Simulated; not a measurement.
Ionisation ladder of neptunium, from Np22+ to Np43+. Each ion is in the ground configuration listed by NIST, and IE = E(next ion) - E(this ion). Calculated with a radial shooting solver on a logarithmic mesh with Libxc functionals: scalar-relativistic Kohn-Sham, PBE, spin-polarised, spherical densities, finite nucleus; open shells are filled with parallel spins first (spin-orbit coupling, left out, can overturn this in heavy ions); Fermi nuclear charge, rms radius 5.7436 fm.

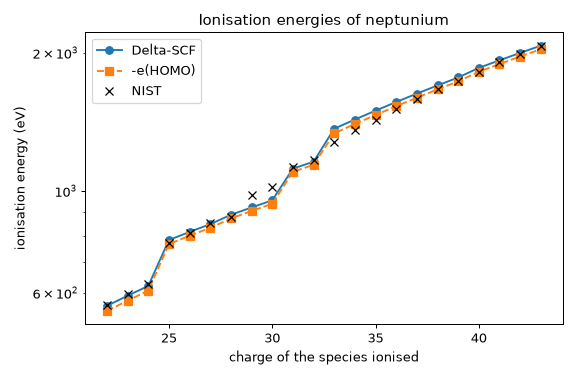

[
 {"species": "Np22+", "configuration": "[Xe] 4f14 5d3", "E (hartree)": "-28573.5700", "IE, Delta-SCF (eV)": "562.29", "-e(HOMO) (eV)": "548.01", "HOMO": "5d up", "<r> HOMO (bohr)": "0.759", "IE, NIST (eV)": "565", "kind": "theory", "error (eV)": "-2.7"},
 {"species": "Np23+", "configuration": "[Xe] 4f14 5d2", "E (hartree)": "-28552.9061", "IE, Delta-SCF (eV)": "591.70", "-e(HOMO) (eV)": "577.32", "HOMO": "5d up", "<r> HOMO (bohr)": "0.751", "IE, NIST (eV)": "596", "kind": "theory", "error (eV)": "-4.3"},
 {"species": "Np24+", "configuration": "[Xe] 4f14 5d1", "E (hartree)": "-28531.1616", "IE, Delta-SCF (eV)": "621.30", "-e(HOMO) (eV)": "606.85", "HOMO": "5d up", "<r> HOMO (bohr)": "0.744", "IE, NIST (eV)": "626", "kind": "theory", "error (eV)": "-4.7"},
 {"species": "Np25+", "configuration": "[Xe] 4f14", "E (hartree)": "-28508.3293", "IE, Delta-SCF (eV)": "782.26", "-e(HOMO) (eV)": "766.67", "HOMO": "5p", "<r> HOMO (bohr)": "0.676", "IE, NIST (eV)": "770", "kind": "theory", "error (eV)": "+12.3"},
 {"species": "Np26+", "configuration": "[Kr] 4d10 4f14 5s2 5p5", "E (hartree)": "-28479.5816", "IE, Delta-SCF (eV)": "814.70", "-e(HOMO) (eV)": "799.12", "HOMO": "5p down", "<r> HOMO (bohr)": "0.672", "IE, NIST (eV)": "810", "kind": "theory", "error (eV)": "+4.7"},
 {"species": "Np27+", "configuration": "[Kr] 4d10 4f14 5s2 5p4", "E (hartree)": "-28449.6419", "IE, Delta-SCF (eV)": "847.15", "-e(HOMO) (eV)": "831.57", "HOMO": "5p down", "<r> HOMO (bohr)": "0.667", "IE, NIST (eV)": "850", "kind": "theory", "error (eV)": "-2.8"},
 {"species": "Np28+", "configuration": "[Kr] 4d10 4f14 5s2 5p3", "E (hartree)": "-28418.5097", "IE, Delta-SCF (eV)": "887.72", "-e(HOMO) (eV)": "871.67", "HOMO": "5p up", "<r> HOMO (bohr)": "0.662", "IE, NIST (eV)": "880", "kind": "theory", "error (eV)": "+7.7"},
 {"species": "Np29+", "configuration": "[Kr] 4d10 4f14 5s2 5p2", "E (hartree)": "-28385.8867", "IE, Delta-SCF (eV)": "921.15", "-e(HOMO) (eV)": "905.13", "HOMO": "5p up", "<r> HOMO (bohr)": "0.658", "IE, NIST (eV)": "980", "kind": "theory", "error (eV)": "-58.9"},
 {"species": "Np30+", "configuration": "[Kr] 4d10 4f14 5s2 5p1", "E (hartree)": "-28352.0351", "IE, Delta-SCF (eV)": "954.57", "-e(HOMO) (eV)": "938.56", "HOMO": "5p up", "<r> HOMO (bohr)": "0.653", "IE, NIST (eV)": "1020", "kind": "theory", "error (eV)": "-65.4"},
 {"species": "Np31+", "configuration": "[Kr] 4d10 4f14 5s2", "E (hartree)": "-28316.9553", "IE, Delta-SCF (eV)": "1119.0", "-e(HOMO) (eV)": "1101.4", "HOMO": "5s", "<r> HOMO (bohr)": "0.600", "IE, NIST (eV)": "1130", "kind": "theory", "error (eV)": "-11.0"},
 {"species": "Np32+", "configuration": "[Kr] 4d10 4f14 5s1", "E (hartree)": "-28275.8346", "IE, Delta-SCF (eV)": "1158.6", "-e(HOMO) (eV)": "1140.9", "HOMO": "5s up", "<r> HOMO (bohr)": "0.596", "IE, NIST (eV)": "1170", "kind": "theory", "error (eV)": "-11.4"},
 {"species": "Np33+", "configuration": "[Kr] 4d10 4f14", "E (hartree)": "-28233.2568", "IE, Delta-SCF (eV)": "1367.4", "-e(HOMO) (eV)": "1336.0", "HOMO": "4f", "<r> HOMO (bohr)": "0.331", "IE, NIST (eV)": "1280", "kind": "theory", "error (eV)": "+87.4"},
 {"species": "Np34+", "configuration": "[Kr] 4d10 4f13", "E (hartree)": "-28183.0054", "IE, Delta-SCF (eV)": "1431.7", "-e(HOMO) (eV)": "1399.9", "HOMO": "4f down", "<r> HOMO (bohr)": "0.328", "IE, NIST (eV)": "1360", "kind": "theory", "error (eV)": "+71.7"},
 {"species": "Np35+", "configuration": "[Kr] 4d10 4f12", "E (hartree)": "-28130.3908", "IE, Delta-SCF (eV)": "1497.0", "-e(HOMO) (eV)": "1464.7", "HOMO": "4f down", "<r> HOMO (bohr)": "0.325", "IE, NIST (eV)": "1430", "kind": "theory", "error (eV)": "+67.0"},
 {"species": "Np36+", "configuration": "[Kr] 4d10 4f11", "E (hartree)": "-28075.3763", "IE, Delta-SCF (eV)": "1563.3", "-e(HOMO) (eV)": "1530.5", "HOMO": "4f down", "<r> HOMO (bohr)": "0.321", "IE, NIST (eV)": "1510", "kind": "theory", "error (eV)": "+53.3"},
 {"species": "Np37+", "configuration": "[Kr] 4d10 4f10", "E (hartree)": "-28017.9259", "IE, Delta-SCF (eV)": "1630.5", "-e(HOMO) (eV)": "1597.3", "HOMO": "4f down", "<r> HOMO (bohr)": "0.318", "IE, NIST (eV)": "1590", "kind": "theory", "error (eV)": "+40.5"},
 {"species": "Np38+", "configuration": "[Kr] 4d10 4f9", "E (hartree)": "-27958.0046", "IE, Delta-SCF (eV)": "1698.7", "-e(HOMO) (eV)": "1665.1", "HOMO": "4f down", "<r> HOMO (bohr)": "0.315", "IE, NIST (eV)": "1670", "kind": "theory", "error (eV)": "+28.7"},
 {"species": "Np39+", "configuration": "[Kr] 4d10 4f8", "E (hartree)": "-27895.5783", "IE, Delta-SCF (eV)": "1767.8", "-e(HOMO) (eV)": "1733.7", "HOMO": "4f down", "<r> HOMO (bohr)": "0.312", "IE, NIST (eV)": "1740", "kind": "theory", "error (eV)": "+27.8"},
 {"species": "Np40+", "configuration": "[Kr] 4d10 4f7", "E (hartree)": "-27830.6141", "IE, Delta-SCF (eV)": "1855.0", "-e(HOMO) (eV)": "1819.9", "HOMO": "4f up", "<r> HOMO (bohr)": "0.308", "IE, NIST (eV)": "1820", "kind": "theory", "error (eV)": "+35.0"},
 {"species": "Np41+", "configuration": "[Kr] 4d10 4f6", "E (hartree)": "-27762.4436", "IE, Delta-SCF (eV)": "1927.0", "-e(HOMO) (eV)": "1891.5", "HOMO": "4f up", "<r> HOMO (bohr)": "0.305", "IE, NIST (eV)": "1910", "kind": "theory", "error (eV)": "+17.0"},
 {"species": "Np42+", "configuration": "[Kr] 4d10 4f5", "E (hartree)": "-27691.6265", "IE, Delta-SCF (eV)": "2000.0", "-e(HOMO) (eV)": "1964.0", "HOMO": "4f up", "<r> HOMO (bohr)": "0.302", "IE, NIST (eV)": "1990", "kind": "theory", "error (eV)": "+10.0"},
 {"species": "Np43+", "configuration": "[Kr] 4d10 4f4", "E (hartree)": "-27618.1282", "IE, Delta-SCF (eV)": "2073.9", "-e(HOMO) (eV)": "2037.5", "HOMO": "4f up", "<r> HOMO (bohr)": "0.300", "IE, NIST (eV)": "2070", "kind": "theory", "error (eV)": "+3.9"}
]

Reference values: NIST Atomic Spectra Database (exp. = measured, semi-emp. = semi-empirical, theory = theoretical value adopted there). The ionisation energy per charge of the ion left behind rises most, in proportion, at Np25+ ([Xe] 4f14), from 24.852 to 30.087 eV. Open shells are spherical and high-spin; term and fine-structure splittings are not resolved. Spin-orbit splitting is averaged out at the scalar-relativistic level.

Time and hardware: 23 timed runs behind this took 0.17 to 0.25 s of wall time each (median 0.19 s), on one thread (processor not recorded).
